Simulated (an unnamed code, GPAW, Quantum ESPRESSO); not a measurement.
# Bands by layer and vacuum level of monolayer T-PbI2, part 3 of 7

Wanted: the bands by layer, the work function or ionisation potential, and valence spectra of monolayer T-PbI2. Spin–orbit coupling is left out of the bands unless a step names it.

unnamed code, Quantum ESPRESSO 7.5 and GPAW 26.7.0; DFT, LDA, plane-wave PAW, default files, scalar-relativistic (the session's first sound run).

So far, gap on the k-mesh (eV): step 2 (the crystal that the slab is cut from) 2.18; step 3 (relaxing the atoms) 2.21.

## 4. Bands by layer

The main run: bands along the zone's path, the projected DOS and the planar potential.

Input file input.yaml:

```yaml
crystal:
  lattice:
    - [4.6316955479, 0.0, 0.0]
    - [-2.315847774, 4.0111660071, 0.0]
    - [0.0, 0.0, 18.7187663885]
  atoms:
    - { symbol: I, position: [0.0, 0.0, 0.5929351691] }
    - { symbol: Pb, position: [0.6666666667, 0.3333333333, 0.499995757] }
    - { symbol: I, position: [0.3333333333, 0.6666666667, 0.4070563449] }
kpoints:
  mp_grid: { grid: [6, 6, 1] }
scf:
  occupations: { method: fermi_dirac, width: 0.02 }
  n_extra_bands: 9
hamiltonian:
  xc: lda
  pseudopotentials: { kind: paw }
output:
  forces: true
  write_potential: true
  volumetric_format: []
  efg: { contact_densities: true }
  dos:
    projected: true
    de: 0.05
    e_range: [-30, 12]
    method: { smearing: { sigma: 0.12, scheme: gaussian } }
  eigenstates:
    kpoints:
      - [0.33333333, 0.33333333, 0.0]
      - [0.31666667, 0.31666667, 0.0]
      - [0.3, 0.3, 0.0]
      - [0.28333333, 0.28333333, 0.0]
      - [0.26666667, 0.26666667, 0.0]
      - [0.25, 0.25, 0.0]
      # [... 40 more points ...]
      - [0.36666667, 0.26666667, 0.0]
      - [0.35, 0.3, 0.0]
    e_range: [-8.0, 6.0]
    unfold:
      supercell_matrix: [[1, 0, 0], [0, 1, 0], [0, 0, 1]]
      layers:
        axis: 3
        edges: [0.193367, 0.430291, 0.467942, 0.532049, 0.569706, 0.806624]
```

Launch:

```console
> dft run input.yaml --threads 8 --pin off --max-ram 14336MiB --backend cpu --events-out ev --progress --plain --runs-dir out
```

Numbers of over 12 decimals in the logs are rounded to 6 here.

What it wrote:

```text
[...]
Crystal: 3 atoms, lattice volume = 347.767 Å³
Basis set: ecut = 420 eV, 6813 PW (Γ)
Bands: 33, of which v1, the nominal top of the filled ones, is band 24 counted from 1 (23 counted from 0)
Symmetry: 12 space group operations
[...]
k-points: 7 of 36
[...]
SCF iter   1: F=—  HF=-26315.657258 eV  |F-HF|=—  |Δ(HF+E_count)|=         —  Δρ=2.62e-3  dr2=2.41e-2  ethr=1.77e-3  ⟨swp⟩=11.4  Hψ=1498  notcnv=0  defer=1
[...]
SCF iter   7: F=-26315.652879 eV  HF=-26315.652879 eV  |F-HF|=3.65e-9  |Δ(HF+E_count)|=   2.79e-8  Δρ=1.65e-6  dr2=9.21e-9  ethr=2.08e-10  ⟨swp⟩=20.4  Hψ=1976  notcnv=0
SCF 1 converged in 7 iterations: F = -26315.652879 eV  dr2 = 9.21e-9
[...]
SCF converged after 7 iterations
Free energy (F): -26315.652879 eV
[...]
Internal energy: -26315.652879 eV  (E = F + TS)
E sigma→0 (E₀):  -26315.652879 eV
Fermi energy:    -1.418295 eV
[...]
--- Forces (eV/Å), atoms counted from 1 ---
  atom   1  I     -0.00000000    -0.00000000     0.06886743
  atom   2  Pb     0.00000000     0.00000000     0.00000000
  atom   3  I      0.00000000     0.00000000    -0.06886743
  max |Σ_I F_I| component: 4.63e-18 eV/Å
[...]
atom   1  I  V_zz =    -5.594003   η = 0.0000   by run symmetry: allowed
            electrostatic potential = -8878.937957 V   contact ρ = 1597661.137261 e/Å³
  atom   2  Pb V_zz =    +3.934757   η = 0.0000   by run symmetry: allowed
            electrostatic potential = -17466.045466 V   contact ρ = 16469377.456895 e/Å³
  atom   3  I  V_zz =    -5.594003   η = 0.0000   by run symmetry: allowed
            electrostatic potential = -8878.937957 V   contact ρ = 1597661.137261 e/Å³
--- Band table (eV; the first three rows and the last of 7) ---
  k-point 0: bands = [... 20 lower, -3.3933, -3.2160, -3.2160, -3.0177, -0.3289, 0.8128, 0.8128, 3.1988, ... 5 higher]
  k-point 1: bands = [... 20 lower, -3.7147, -3.3549, -3.1392, -2.5980, 0.2471, 0.9894, 1.1212, 3.6122, ... 5 higher]
  k-point 2: bands = [... 20 lower, -4.1571, -3.2859, -3.1819, -2.8296, 0.5929, 1.5920, 1.9129, 3.4309, ... 5 higher]
  k-point 6: bands = [... 20 lower, -4.7520, -3.3393, -3.3393, -2.5382, 1.6986, 1.6986, 2.0667, 4.3642, ... 5 higher]
```

Elapsed: 4.2 s, on 8 threads of AMD EPYC 7B13 (Zen 3), shared host; peak memory 0.99 GiB.

Numbers from this step:

| Item | Value |
| --- | --- |
| free energy | -26315.6529 eV |
| share of occupied states in no projected shell | 0.0031 of the occupied states in the window |

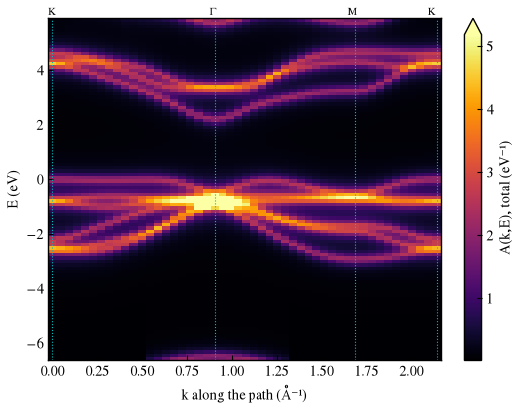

A(k,E), total over k along the path and E. Zero: valence-band maximum.

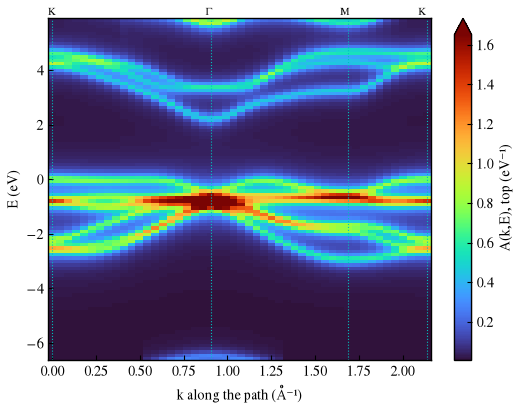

A(k,E), top over k along the path and E. Zero: valence-band maximum.

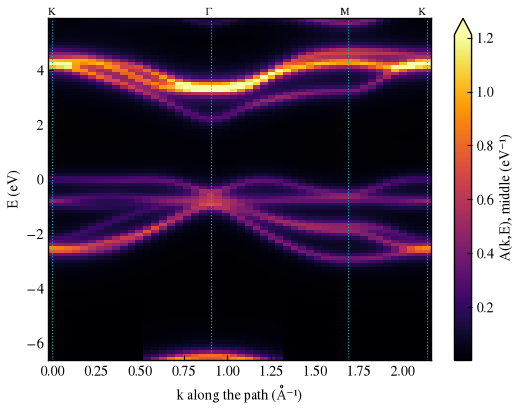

A(k,E), middle over k along the path and E. Zero: valence-band maximum.

Peaks of A(k,E) at the labelled points: for each region the eleven nearest the zero at most, each over 6 % of that point's highest, and the highest may be left out; weight and spread sum the levels within three half widths or 0.3 eV, so near peaks share levels. Peaks of the spectral function, the first 40 of 58 rows:

| point | weight on | E (eV) | A (1/eV) | weight near the peak | rms spread of levels (eV) |
| --- | --- | --- | --- | --- | --- |
| K | total | -2.56 | 4.612 | 3 | 0.167 |
| K | total | -2.24 | 2.856 | 3 | 0.167 |
| K | total | -0.8 | 4.376 | 2 | 0 |
| K | total | 0 | 2.299 | 1 | 0 |
| K | total | 4.24 | 4.565 | 3 | 0.174 |
| K | total | 4.58 | 2.763 | 3 | 0.174 |
| K | top | -2.56 | 1.203 | 0.843 | 0.173 |
| K | top | -2.22 | 0.898 | 0.843 | 0.173 |
| K | top | -0.8 | 1.441 | 0.659 | 0 |
| K | top | 0 | 0.826 | 0.363 | 0 |
| K | top | 4.24 | 0.896 | 0.638 | 0.18 |
| K | top | 4.6 | 0.665 | 0.638 | 0.18 |
| K | middle | -2.56 | 0.965 | 0.491 | 0.102 |
| K | middle | -0.8 | 0.432 | 0.196 | 0 |
| K | middle | 0 | 0.243 | 0.105 | 0 |
| K | middle | 4.24 | 1.692 | 0.875 | 0.113 |
| Γ | total | -6.5 | 2.131 | 1 | 0 |
| Γ | total | -0.9 | 7.216 | 6 | 0.173 |
| Γ | total | -0.7 | 6.936 | 6 | 0.173 |
| Γ | total | 2.2 | 2.227 | 1 | 0 |
| Γ | total | 3.36 | 4.301 | 2 | 0 |
| Γ | total | 5.74 | 2.453 | 2 | 0.202 |
| Γ | top | -6.5 | 0.299 | 0.14 | 0 |
| Γ | top | -0.9 | 2.285 | 1.883 | 0.165 |
| Γ | top | -0.7 | 2.282 | 1.883 | 0.165 |
| Γ | top | 2.2 | 0.485 | 0.219 | 0 |
| Γ | top | 3.36 | 0.604 | 0.276 | 0 |
| Γ | top | 5.74 | 0.889 | 0.737 | 0.202 |
| Γ | middle | -6.5 | 0.924 | 0.435 | 0 |
| Γ | middle | -0.9 | 0.729 | 0.642 | 0.199 |
| Γ | middle | -0.52 | 0.613 | 0.642 | 0.199 |
| Γ | middle | 2.22 | 0.309 | 0.129 | 0 |
| Γ | middle | 3.36 | 1.839 | 0.866 | 0 |
| Γ | middle | 5.74 | 0.168 | 0.109 | 0.194 |
| M | total | -2.94 | 2.227 | 1 | 0 |
| M | total | -1.88 | 2.932 | 2 | 0.116 |
| M | total | -1.7 | 2.955 | 2 | 0.116 |
| M | total | -0.68 | 5.273 | 3 | 0.08 |
| M | total | 3.22 | 2.2 | 1 | 0 |
| M | total | 4.3 | 2.488 | 2 | 0.189 |

The DOS has structure finer than the step of the table below, so its rows give means over 2 eV, whole bins alone (the curve runs from -17.7 to 7.34 eV). Peaks (eV: height): total -15.8: 41.2, -11.3: 8.78, -1.8: 6.87, -0.7: 10.7; I 5p -2.3: 3.63, -1.8: 5.25, -0.7: 10.5, -0.1: 4.42; I 5s -11.3: 8.19; Pb 6s -7.3: 2.88, -6.7: 1.08, -0.1: 0.744; Pb 6p -1.8: 1.49, 3.7: 3.53, 4.1: 4.29, 4.5: 2.47.

DOS against E, zero at the valence-band maximum; means over each step; values in states/eV/cell:

| E (eV) | total | I 5p | I 5s | Pb 6s | Pb 6p | Pb 5d |
| --- | --- | --- | --- | --- | --- | --- |
| -16 | 5.00 | 0.00842 | 0.0118 | 5.2e-5 | 6.5e-4 | 4.98 |
| -14 | 0 | 0 | 0 | 0 | 0 | 0 |
| -12 | 1.96 | 0.00782 | 1.77 | 0.0590 | 0.111 | 0.0119 |
| -10 | 0.0362 | 2.9e-5 | 0.0343 | 2.4e-4 | 0.00118 | 4.4e-4 |
| -8 | 0.661 | 0.0997 | 0.0280 | 0.531 | 9.8e-6 | 1.3e-4 |
| -6 | 0.339 | 0.0471 | 0.0415 | 0.250 | 0 | 4.4e-5 |
| -4 | 0.0274 | 0.0175 | 4.2e-4 | 0 | 0.00920 | 0 |
| -2 | 3.03 | 2.28 | 0.0301 | 0.00654 | 0.683 | 0.00247 |
| 0 | 2.95 | 2.75 | 0.00141 | 0.148 | 0.0188 | 0.00590 |
| 2 | 0.212 | 0.0236 | 0.0136 | 9.0e-6 | 0.166 | 0 |
| 4 | 2.79 | 0.690 | 0.0604 | 1.9e-4 | 1.83 | 1.4e-4 |
| 6 | 1.91 | 0.0114 | 5.5e-4 | 4.0e-4 | 0.0224 | 0 |

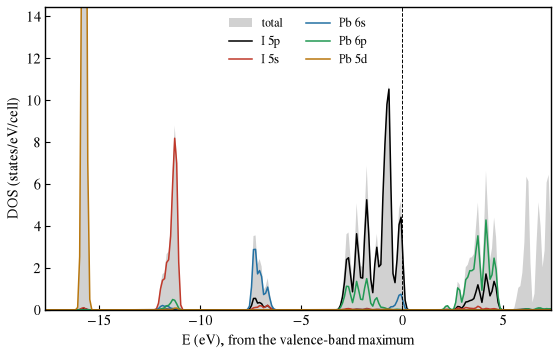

DOS against E. The peaks of deep states run off the scale.

Simulated valence spectra by photon energy, shown to 13 eV, since a deeper line would dwarf them at some energies; the 100 % can be that line's tail at the edge; this run's widths, added to any smearing of the DOS itself: Gaussian 0.1 eV, Lorentzian 0.2 eV plus 0.05 an eV of depth. Table of intensity by binding energy, zero at the valence-band maximum; values in % of the maximum within 13 eV:

| binding energy (eV) | 21.2 eV | 60 eV | 1486.7 eV | 8047.8 eV |
| --- | --- | --- | --- | --- |
| 0 | 38.0 | 36.5 | 40.6 | 45.3 |
| 2 | 39.2 | 41.9 | 38.3 | 42.6 |
| 4 | 1.49 | 7.10 | 2.46 | 2.81 |
| 6 | 0.968 | 9.56 | 3.61 | 5.69 |
| 8 | 1.07 | 14.7 | 5.15 | 8.19 |
| 10 | 0.170 | 27.9 | 8.03 | 11.2 |
| 12 | - | 72.7 | 27.2 | 41.3 |

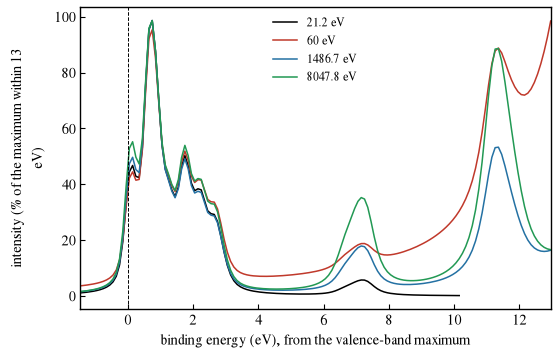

Intensity, plotted against binding energy.

Maxima picked by a test of local sharpness, so broad peaks and shoulders can be missing; peaks within 0.45 eV of a curve's cut are left out. Valence peaks, by row:

| photon energy (eV) | binding energy (eV) | height (% of the maximum within 13 eV) | main shell | its share (%) |
| --- | --- | --- | --- | --- |
| 21.2 | 7.18 | 5.779 | I 5p | 59.53 |
| 21.2 | 2.18 | 38.67 | I 5p | 85.34 |
| 21.2 | 1.78 | 50.31 | I 5p | 87.93 |
| 21.2 | 0.7301 | 100 | I 5p | 99.15 |
| 21.2 | 0.1301 | 47.36 | I 5p | 97.58 |
| 60 | 15.73 | 2971 | Pb 5d | 99.97 |
| 60 | 11.33 | 88.93 | Pb 5d | 52.61 |
| 60 | 7.23 | 18.85 | Pb 5d | 56.2 |
| 60 | 2.23 | 42.01 | I 5p | 65.42 |
| 60 | 1.78 | 51.95 | I 5p | 71.31 |
| 60 | 0.7301 | 96.57 | I 5p | 85.98 |
| 60 | 0.1301 | 44.91 | I 5p | 86.17 |
| 1487 | 15.73 | 396 | Pb 5d | 99.76 |
| 1487 | 11.33 | 53.64 | I 5s | 85.48 |
| 1487 | 7.18 | 17.98 | Pb 6s | 61.75 |
| 1487 | 2.18 | 37.74 | I 5p | 85.59 |
| 1487 | 1.73 | 49.12 | I 5p | 88.42 |
| 1487 | 0.7301 | 100 | I 5p | 97.06 |
| 1487 | 0.1301 | 50.37 | I 5p | 89.81 |
| 8048 | 15.73 | 312.4 | Pb 5d | 99.5 |
| 8048 | 11.33 | 89.26 | I 5s | 90.81 |
| 8048 | 7.18 | 35.38 | Pb 6s | 76.91 |
| 8048 | 2.18 | 42.39 | I 5p | 75.19 |
| 8048 | 1.78 | 54 | I 5p | 79.12 |
| 8048 | 0.7301 | 100 | I 5p | 95.76 |
| 8048 | 0.1301 | 56.11 | I 5p | 79.54 |

From the valence-band maximum. Table of planar mean, electrostatic potential by z:

| z (Å) | planar mean, electrostatic potential (eV) |
| --- | --- |
| 0 | 6.56 |
| 2 | 6.56 |
| 4 | 6.56 |
| 6 | 6.20 |
| 8 | -0.0389 |
| 10 | -2.21 |
| 12 | 3.48 |
| 14 | 6.56 |
| 16 | 6.56 |
| 18 | 6.56 |

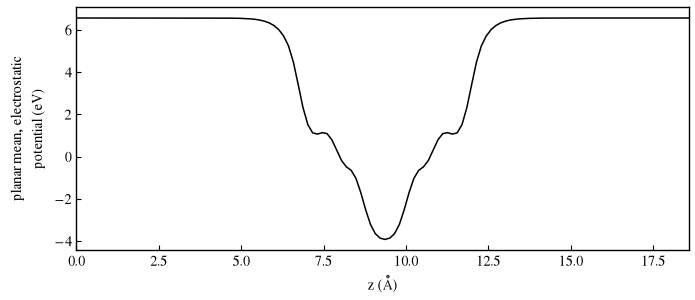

Planar mean, electrostatic potential, plotted against z.

Sums over each group's atoms; left-over states aren't shared out by site. Site centres, by row:

| group | element | shell | occupied states | centre of occupied part (eV) | centre up to the window's top (eV) |
| --- | --- | --- | --- | --- | --- |
| layer 1 | I | 5s | 1.92 | -11.08 | -10.53 |
| layer 1 | I | 5p | 5.217 | -1.385 | -0.7173 |
| layer 2 | Pb | 6s | 1.991 | -6.309 | -6.295 |
| layer 2 | Pb | 6p | 1.649 | -3.366 | 1.787 |
| layer 2 | Pb | 5d | 9.999 | -15.7 | -15.7 |
| layer 3 | I | 5s | 1.92 | -11.08 | -10.53 |
| layer 3 | I | 5p | 5.217 | -1.385 | -0.7173 |

Recipe: projected DOS times atomic cross section and asymmetry factor (unpolarised light, 90° from the beam), occupied states only, Fermi edge at 20 K, a Lorentzian width of 0.2 eV growing by 0.05 eV per eV of binding energy, and a resolution of 0.1 eV. Each atom is damped by exp[−depth/(λ cos θ)], θ = 45° from the normal, λ from the universal curve. Curves are cut 10 eV under the photon energy, above any shell that the free atom's threshold puts out of reach, or at the lower edge of the window: 10.2 eV at 21.2 eV, 17.7 eV at 60 eV, 17.7 eV at 1486.7 eV and 17.7 eV at 8047.8 eV. Matrix elements of the solid and inelastic losses aren't modelled, nor non-dipole terms, which matter above 3 keV.

Share of each shell in the spectrum's area (%), by photon energy:

| shell | 21.2 eV | 60 eV | 1486.7 eV | 8047.8 eV |
| --- | --- | --- | --- | --- |
| I 5s | 0.0 | 1.3 | 8.3 | 15.4 |
| I 5p | 91.5 | 2.6 | 17.0 | 17.6 |
| Pb 6s | 2.2 | 0.1 | 2.1 | 5.4 |
| Pb 6p | 6.3 | 0.4 | 1.0 | 2.2 |
| Pb 5d | 0.0 | 95.7 | 71.7 | 59.4 |

Regions along c: top from 10.7 to 15.1 Å, middle from 8.8 to 10.0 Å.

States with weight above 0.08 nearest the zero at K of the zone, within the window kept, -6.9 to 5.9 eV (levels that the program groups as degenerate share a row):

| E (eV) | weight, total | weight, top | weight, middle |
| --- | --- | --- | --- |
| -2.57 | 2.00 | 0.51 | 0.45 |
| -2.21 | 1.00 | 0.33 | 0.04 |
| -0.80 | 2.00 | 0.66 | 0.20 |
| 0.00 | 1.00 | 0.36 | 0.10 |
| 4.24 | 2.00 | 0.38 | 0.78 |
| 4.61 | 1.00 | 0.26 | 0.09 |

States with weight above 0.08 nearest the zero at Γ of the zone, within the window kept, -6.9 to 5.9 eV (levels that the program groups as degenerate share a row):

| E (eV) | weight, total | weight, top | weight, middle |
| --- | --- | --- | --- |
| -6.50 | 1.00 | 0.14 | 0.43 |
| -0.96 | 2.00 | 0.64 | 0.20 |
| -0.85 | 1.00 | 0.29 | 0.11 |
| -0.68 | 2.00 | 0.71 | 0.12 |
| -0.48 | 1.00 | 0.24 | 0.20 |
| 2.21 | 1.00 | 0.22 | 0.13 |
| 3.35 | 2.00 | 0.28 | 0.87 |
| 5.74 | 1.00 | 0.37 | 0.07 |

States with weight above 0.08 nearest the zero at M of the zone, within the window kept, -6.9 to 5.9 eV (levels that the program groups as degenerate share a row):

| E (eV) | weight, total | weight, top | weight, middle |
| --- | --- | --- | --- |
| -2.94 | 1.00 | 0.27 | 0.17 |
| -1.92 | 1.00 | 0.27 | 0.17 |
| -1.68 | 1.00 | 0.29 | 0.17 |
| -0.73 | 1.00 | 0.30 | 0.13 |
| -0.69 | 1.00 | 0.38 | 0.03 |
| -0.54 | 1.00 | 0.33 | 0.13 |
| 3.23 | 1.00 | 0.22 | 0.17 |
| 4.29 | 1.00 | 0.19 | 0.45 |
| 4.67 | 1.00 | 0.24 | 0.25 |
| 5.75 | 1.00 | 0.29 | 0.20 |

The largest force component on a free atom is 0.069 eV/Å. The relaxation held a dispersion term that this run leaves out, so the two needn't agree; the term doesn't enter the levels.

(Continued in part 4 of 7.)

[Logs are printed without paths, hosts, clocks, repeated set-up lines and the standing remarks that a program may print on its own settings, such as how far it seeks lower states.]

[Hosts, paths, dates, database ids (printed as entryN), source tags and the programs' standing remarks are cut or masked in the printed files.]

[Maps of the electrostatic potential energy from the unnamed code leave out the sawtooth potential of an applied field or a dipole correction, so their vacuum need not be flat; work functions include it.]
